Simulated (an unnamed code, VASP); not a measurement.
# Cd8H2S8O: VASP beside the unnamed code, part 2 of 3

Wanted: the spread between two codes on one cell, functional and k mesh.

VASP 6.6.1 and the unnamed code.

So far: The structure; the unnamed code: single point, PBE.

The database entry behind the starting cell differs from later determinations by our own check (0.1 to 0.3 % short, probably kX units), so it need not match the best structure at ambient conditions.

## 3. VASP: single point, PBE

Level of this step: PBE; plane waves and PAW (S, Cd, O, H) (VASP).

The same cell, functional, mesh and smearing now go to VASP, with its own data sets and cutoff.

Lines of VASP's logs that name or quote its potential files are left out.

Input file INCAR:

```
SYSTEM = Cd8H2S8O
PREC = Normal
ENCUT = 400
EDIFF = 1E-05
NELM = 120
ISMEAR = 0
SIGMA = 0.05
LREAL = Auto
ALGO = Fast
GGA = PE
NBANDS = 95
LORBIT = 11
LWAVE = .FALSE.
LCHARG = .FALSE.
NCORE = 4
IDIPOL = 3
LDIPOL = .TRUE.
DIPOL = 0.5 0.5 0.469
ISYM = 0
```

Input file POSCAR:

```
Cd8H2S8O
1.0
    8.2307229330      0.0000000000      0.0000000000
   -4.1153614665      7.1280151515      0.0000000000
    0.0000000000      0.0000000000     23.1044232084
S Cd O H
8 8 1 2
Direct
    0.5000000000      0.0000000000      0.3557760300
    0.5000000000      0.5000000000      0.3557760300
    0.0000000000      0.0000000000      0.3557760300
    0.0000000000      0.5000000000      0.3557760300
    0.6752758936      0.8399704326      0.5262785024
    0.6588575474      0.3191495283      0.5288422887
    0.1404854001      0.8175934750      0.5070196882
    0.1433786096      0.3302849543      0.5092532648
    0.1666666700      0.8333333300      0.3921346400
    0.1666666700      0.3333333300      0.3921346400
    0.6666666700      0.8333333300      0.3921346400
    0.6666666700      0.3333333300      0.3921346400
    0.3383767717      0.6725161577      0.5070531144
    0.3153919428      0.1592710745      0.5218087480
    0.7922232182      0.6362060084      0.4856992484
    0.8039766719      0.1544369073      0.4761798816
    0.1480256653      0.0830644015      0.6220893210
    0.1262381302      0.1875940485      0.6295988761
    0.0247963161      0.9803010183      0.6106888322
```

Input file KPOINTS:

```
Automatic mesh
0
Gamma
2 2 1
0 0 0
```

The projector-augmented-wave data sets are S, Cd, O and H (PBE family, release 64).

The run is started by

```
mpirun -np 4 vasp_std
```

Numbers of over 12 decimals in the logs are rounded to 6 here.

Output:

```text
[banner, memory and clock lines left out]
running    4 mpi-ranks, on    1 nodes
 distrk:  each k-point on    4 cores,    1 groups
 distr:  one band on    4 cores,    1 groups

 POSCAR found type information on POSCAR S CdO H
 POSCAR found :  4 types and      19 ions
 LDA part: xc-table for (Slater+PW92), standard interpolation
 POSCAR, INCAR and KPOINTS ok, starting setup
 FFT: planning ... GRIDC
 FFT: planning ... GRID_SOFT
 FFT: planning ... GRID
 WAVECAR not read
 entering main loop
       N       E                     dE             d eps       ncg     rms          rms(c)
DAV:   1     0.111663131710E+04    0.11166E+04   -0.51514E+04   800   0.101E+03
DAV:   2     0.682765800259E+02   -0.10484E+04   -0.10155E+04   961   0.275E+02
DAV:   3    -0.621127332236E+02   -0.13039E+03   -0.12921E+03   872   0.942E+01
DAV:   4    -0.666632475378E+02   -0.45505E+01   -0.45318E+01   872   0.180E+01
DAV:   5    -0.667757993203E+02   -0.11255E+00   -0.11247E+00   920   0.271E+00    0.232E+01
RMM:   6    -0.594668072124E+02    0.73090E+01   -0.18707E+01   846   0.104E+01    0.190E+01
RMM:   7    -0.593411599024E+02    0.12565E+00   -0.44485E+00   868   0.466E+00    0.819E+00
RMM:   8    -0.592815871709E+02    0.59573E-01   -0.33867E-01   890   0.175E+00    0.310E+00
RMM:   9    -0.592860534482E+02   -0.44663E-02   -0.12472E-01   897   0.111E+00    0.641E-01
RMM:  10    -0.592886932677E+02   -0.26398E-02   -0.33871E-02   947   0.471E-01    0.354E-01
RMM:  11    -0.592934134483E+02   -0.47202E-02   -0.82649E-03   887   0.280E-01    0.137E-01
RMM:  12    -0.592938956402E+02   -0.48219E-03   -0.18002E-03   973   0.123E-01    0.116E-01
RMM:  13    -0.592940333214E+02   -0.13768E-03   -0.25608E-04   946   0.462E-02    0.105E-01
RMM:  14    -0.592947114965E+02   -0.67818E-03   -0.28712E-04   901   0.394E-02    0.540E-02
RMM:  15    -0.592951701989E+02   -0.45870E-03   -0.18010E-04   810   0.292E-02    0.256E-02
RMM:  16    -0.592954614492E+02   -0.29125E-03   -0.31583E-05   665   0.154E-02    0.162E-02
RMM:  17    -0.592959382168E+02   -0.47677E-03   -0.86245E-05   732   0.165E-02    0.953E-03
RMM:  18    -0.592959659515E+02   -0.27735E-04   -0.50109E-06   581   0.559E-03    0.764E-03
RMM:  19    -0.592960950620E+02   -0.12911E-03   -0.17308E-05   633   0.619E-03    0.590E-03
RMM:  20    -0.592961192383E+02   -0.24176E-04   -0.28732E-06   402   0.310E-03    0.556E-03
RMM:  21    -0.592961431262E+02   -0.23888E-04   -0.17783E-06   430   0.293E-03    0.202E-03
RMM:  22    -0.592961618603E+02   -0.18734E-04   -0.11225E-06   427   0.273E-03    0.164E-03
RMM:  23    -0.592961768141E+02   -0.14954E-04   -0.62363E-07   351   0.218E-03    0.277E-03
RMM:  24    -0.592961818282E+02   -0.50141E-05   -0.19060E-07   292   0.192E-03
   1 F= -.59296182E+02 E0= -.59296182E+02  d E =-.337016E-19
```

From OUTCAR (step 3):

```text
ion  position               nearest neighbor table
   1  0.500  0.000  0.356-   9 2.52  12 2.52  11 2.52
   2  0.500  0.500  0.356-  10 2.52  11 2.52  12 2.52
   3  0.000  0.000  0.356-  11 2.52  10 2.52   9 2.52
   4  0.000  0.500  0.356-  12 2.52   9 2.52  10 2.52
   5  0.675  0.840  0.526-  13 2.44  15 2.50  16 2.53  11 3.10
   6  0.659  0.319  0.529-  14 2.46  15 2.48  16 2.52  12 3.16
   7  0.140  0.818  0.507-  13 2.45  14 2.46  15 2.53   9 2.66
   8  0.143  0.330  0.509-  13 2.45  14 2.46  16 2.54  10 2.71
   9  0.167  0.833  0.392-   1 2.52   4 2.52   3 2.52   7 2.66  15 3.44  13 3.56
  10  0.167  0.333  0.392-   2 2.52   3 2.52   4 2.52   8 2.71  16 3.23  13 3.59  14 3.78
  11  0.667  0.833  0.392-   3 2.52   2 2.52   1 2.52  16 3.01   5 3.10  15 3.17  13 3.54
  12  0.667  0.333  0.392-   4 2.52   1 2.52   2 2.52  16 2.98  15 3.06   6 3.16
  13  0.338  0.673  0.507-   5 2.44   8 2.45   7 2.45  11 3.54   9 3.56  10 3.59
  14  0.315  0.159  0.522-   6 2.46   7 2.46   8 2.46  17 2.61  10 3.78
  15  0.792  0.636  0.486-   6 2.48   5 2.50   7 2.53  12 3.06  11 3.17   9 3.44
  16  0.804  0.154  0.476-   6 2.52   5 2.53   8 2.54  12 2.98  11 3.01  10 3.23
  17  0.148  0.083  0.622-  19 0.98  18 0.98  14 2.61
  18  0.126  0.188  0.630-  17 0.98
  19  0.025  0.980  0.611-  17 0.98

 Found      4 irreducible k-points:

   k-points           NKPTS =      4   k-points in BZ     NKDIM =      4   number of bands    NBANDS=     95

   dimension x,y,z NGX =    40 NGY =   40 NGZ =  120
   dimension x,y,z NGXF=    80 NGYF=   80 NGZF=  240

   ENCUT  =  400.0 eV  29.40 Ry    5.42 a.u.  13.42 13.42 37.68*2*pi/ulx,y,z

   NELECT =     152.0000    total number of electrons

 k-points in reciprocal lattice and weights: Automatic mesh
   0.00000000  0.00000000  0.00000000       0.250
   0.50000000  0.00000000  0.00000000       0.250
   0.00000000  0.50000000  0.00000000       0.250
   0.50000000  0.50000000  0.00000000       0.250

 dipolmoment           0.000000      0.000000     -0.598051 electrons x Angstroem

 average (electrostatic) potential at core
       1 -93.6513       2 -93.6099       3 -93.3905       4 -93.4575       5 -94.7010
       6 -94.5660       7 -94.5607       8 -94.5587       9 -43.8470      10 -43.8886
      11 -44.2502      12 -44.2760      13 -45.0831      14 -44.8420      15 -45.0726
      16 -45.0906      17 -80.1517      18 -43.8964      19 -43.8515

 E-fermi :  -2.9955

 k-point     1 :       0.0000    0.0000    0.0000
  band No.  band energies     occupation
    ...
     72      -4.2295      2.00000
     73      -4.0698      2.00000
     74      -4.0562      2.00000
     75      -3.3286      2.00000
     76      -3.3114      2.00000
     77      -2.4456      0.00000
     78      -1.7260      0.00000
     79      -1.3666      0.00000
     80      -0.9661      0.00000
     81      -0.6724      0.00000
    ...

 k-point     2 :       0.5000    0.0000    0.0000
  band No.  band energies     occupation
    ...
     72      -4.0750      2.00000
     73      -4.0086      2.00000
     74      -3.9673      2.00000
     75      -3.9497      2.00000
     76      -3.7351      2.00000
     77      -1.6886      0.00000
     78      -1.2555      0.00000
     79      -0.9150      0.00000
     80      -0.4581      0.00000
     81      -0.0667      0.00000
    ...

 k-point     3 :       0.0000    0.5000    0.0000
  band No.  band energies     occupation
    ...
     72      -4.2267      2.00000
     73      -3.9939      2.00000
     74      -3.9555      2.00000
     75      -3.8443      2.00000
     76      -3.8158      2.00000
     77      -1.6941      0.00000
     78      -1.5483      0.00000
     79      -0.7471      0.00000
     80      -0.4538      0.00000
     81       0.0166      0.00000
    ...

  Total        4.0162366      6.2550875     -1.6438066     -1.3098831     -0.0158304      0.1019226
  in kB        4.7470974      7.3933667     -1.9429408     -1.5482510     -0.0187112      0.1204702
  external PRESSURE =       3.3991744 kB  Pullay stress =       0.0000000 kB

  energy-cutoff  :      400.00
  volume of cell :     1355.51
      direct lattice vectors                 reciprocal lattice vectors
     8.230722933  0.000000000  0.000000000     0.121496011  0.070145754  0.000000000
    -4.115361466  7.128015151  0.000000000     0.000000000  0.140291509  0.000000000
     0.000000000  0.000000000 23.104423208     0.000000000  0.000000000  0.043281756

 POSITION                                       TOTAL-FORCE (eV/Angst)
 -----------------------------------------------------------------------------------
      4.11536      0.00000      8.22000         0.215337      0.103928      0.557745
      2.05768      3.56401      8.22000         0.187723      0.117813      0.593692
      0.00000      0.00000      8.22000        -0.195246     -0.040435      0.378605
     -2.05768      3.56401      8.22000        -0.170015     -0.138559      0.383970
      2.10123      5.98732     12.15936        -0.023311     -0.000106      0.076096
      4.10946      2.27490     12.21860        -0.013859      0.011826      0.041898
     -2.20840      5.82782     11.71440         0.021005     -0.087687      0.112048
     -0.17913      2.35428     11.76600        -0.013738      0.036315      0.086625
     -2.05768      5.94001      9.06004        -0.034943      0.087265     -0.459278
      0.00000      2.37601      9.06004         0.140780     -0.006604     -0.492427
      2.05768      5.94001      9.06004         0.065993     -0.120914     -0.842757
      4.11536      2.37601      9.06004        -0.194954      0.010203     -0.821153
      0.01744      4.79371     11.71517        -0.029296      0.030057      0.076040
      1.94045      1.13529     12.05609         0.032495      0.020483      0.161220
      3.90235      4.53489     11.22180        -0.001086      0.015650      0.033244
      5.98175      1.10083     11.00186        -0.044135     -0.027907      0.055983
      0.87652      0.59208     14.37301        -0.009315      0.083022      0.107803
      0.26701      1.33717     14.54652         0.047562     -0.049405     -0.048551
     -3.83020      6.98760     14.10961         0.019003     -0.044944     -0.000805
 -----------------------------------------------------------------------------------
    total drift:                                0.001403     -0.007200     -0.117246

  FREE ENERGIE OF THE ION-ELECTRON SYSTEM (eV)
  ---------------------------------------------------
  free  energy   TOTEN  =       -59.2961818282 eV

  energy  without entropy=      -59.2961818282  energy(sigma->0) =      -59.29618183

 vacuum level on the upper side and lower side of the slab         1.201         3.084

 total charge
# of ion       s       p       d       tot
------------------------------------------
    1        1.346   2.326   0.000   3.671
    2        1.345   2.328   0.000   3.672
    3        1.342   2.336   0.000   3.678
    4        1.344   2.333   0.000   3.677
    5        1.340   2.359   0.000   3.699
    6        1.340   2.357   0.000   3.697
    7        1.326   2.405   0.000   3.730
    8        1.328   2.400   0.000   3.728
    9        0.433   0.326   9.553  10.313
   10        0.434   0.324   9.552  10.310
   11        0.452   0.320   9.535  10.307
   12        0.454   0.320   9.533  10.307
   13        0.457   0.312   9.551  10.319
   14        0.436   0.308   9.561  10.305
   15        0.432   0.297   9.557  10.286
   16        0.421   0.292   9.560  10.272
   17        1.591   3.619   0.000   5.210
   18        0.615   0.111   0.000   0.727
   19        0.613   0.113   0.000   0.726
--------------------------------------------------
tot         17.049  25.184  76.401 118.635

[... 1 further part left out ...]
```

## 4. Comparison

Known differences besides the PAW data sets themselves: the data sets hold 216 valence electrons in the unnamed code (default PAW (the set named soft_2) files) and 152 in VASP; the cutoff is 420 eV in the unnamed code and 400 eV in VASP (PREC = Normal, projectors in real space); VASP leaves aspherical gradient terms in its spheres out (LASPH is not set), the unnamed code keeps them. Total energies have different zeros and are not compared.

Both answers:

```csv
quantity,unnamed code,VASP,difference
gap on the k mesh (eV),0.869,0.866,+0.004
```

Forces on 10 of the 19 atoms, picked by the larger force of the two programs (eV/Å; atoms numbered as in POSCAR):

```csv
atom,"unnamed code x, y, z","VASP x, y, z"
S1,"0.216, 0.104, 0.591","0.215, 0.104, 0.558"
S2,"0.188, 0.117, 0.626","0.188, 0.118, 0.594"
S3,"-0.195, -0.041, 0.413","-0.195, -0.040, 0.379"
S4,"-0.170, -0.139, 0.419","-0.170, -0.139, 0.384"
Cd9,"-0.037, 0.085, -0.456","-0.035, 0.087, -0.459"
Cd10,"0.137, -0.008, -0.490","0.141, -0.007, -0.492"
Cd11,"0.067, -0.116, -0.843","0.066, -0.121, -0.843"
Cd12,"-0.189, 0.010, -0.821","-0.195, 0.010, -0.821"
O17,"-0.134, 0.081, 0.095","-0.009, 0.083, 0.108"
H18,"0.116, -0.197, -0.096","0.048, -0.049, -0.049"
```

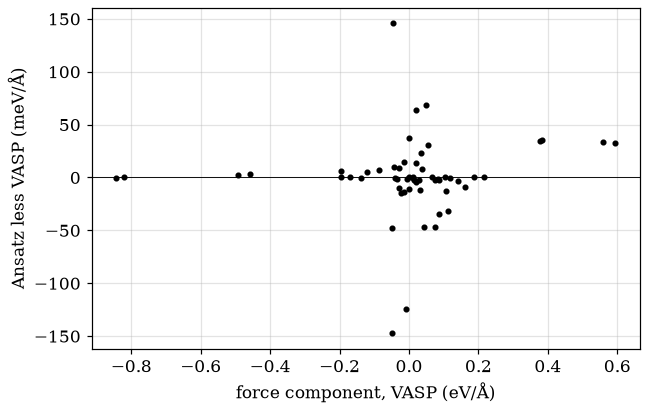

Difference of the force components against their size.

The forces differ by 39 meV/Å r.m.s., which is 16.4 % of the r.m.s. force of 0.24 eV/Å (both taken over all components).

## 5. Further runs

The difference is large enough to ask for its cause, so further runs change the set-up of one program at a time, as the table lists.

```csv
run,r.m.s. force difference (% of the r.m.s. force)
as above,16
The unnamed code's larger PAW set (cutoff 1000 eV),19
```

The further unnamed-code run took 72 s on 8 threads of Arm Neoverse N1, shared host.

## 6. VASP: single point, RPBE

A single point gives forces, pressure and levels at one fixed geometry, so differences don't come from the geometry; what else differs is listed under the comparison.

INCAR: that of step 3 with these lines changed.

```diff
@@ -9,3 +9,3 @@
 ALGO = Fast
-GGA = PE
+GGA = RP
 NBANDS = 95
```

POSCAR is that of step 3.

KPOINTS is that of step 3.

The run is started by

```
mpirun -np 4 vasp_std
```

Output:

```text
[banner, memory and clock lines left out]
running    4 mpi-ranks, on    1 nodes
[...]
|                                                                             |
|               ----> ADVICE to this user running VASP <----                  |
|                                                                             |
|     You enforced a specific xc type in the INCAR file but a different       |
|     [... a line on the potential file left out ...]
|     I HOPE YOU KNOW WHAT YOU ARE DOING!                                     |
|                                                                             |

 LDA part: xc-table for (Slater+PW92), standard interpolation
 POSCAR, INCAR and KPOINTS ok, starting setup
[...]
entering main loop
       N       E                     dE             d eps       ncg     rms          rms(c)
DAV:   1     0.111976384960E+04    0.11198E+04   -0.51504E+04   800   0.101E+03
DAV:   2     0.737353867797E+02   -0.10460E+04   -0.10110E+04   953   0.275E+02
DAV:   3    -0.571211568967E+02   -0.13086E+03   -0.12968E+03   880   0.944E+01
DAV:   4    -0.616248153678E+02   -0.45037E+01   -0.44859E+01   880   0.179E+01
[...]
RMM:  12    -0.542602281650E+02   -0.63532E-03   -0.21750E-03   975   0.129E-01    0.132E-01
RMM:  13    -0.542602789845E+02   -0.50819E-04   -0.33757E-04   957   0.491E-02    0.128E-01
RMM:  14    -0.542602753100E+02    0.36745E-05   -0.52299E-05   781   0.220E-02
   1 F= -.54260275E+02 E0= -.54260275E+02  d E =-.723352E-16
```

(Part 2 of 3 ends here.)

[Lines on the potential files, build, host, timing and source positions are cut from VASP's logs without a mark.]

[Logs are printed without paths, hosts, clocks, repeated set-up lines and the standing remarks that a program may print on its own settings, such as how far it seeks lower states.]

[Hosts, paths, dates, database ids (printed as entryN), source tags and the programs' standing remarks are cut or masked in the printed files.]
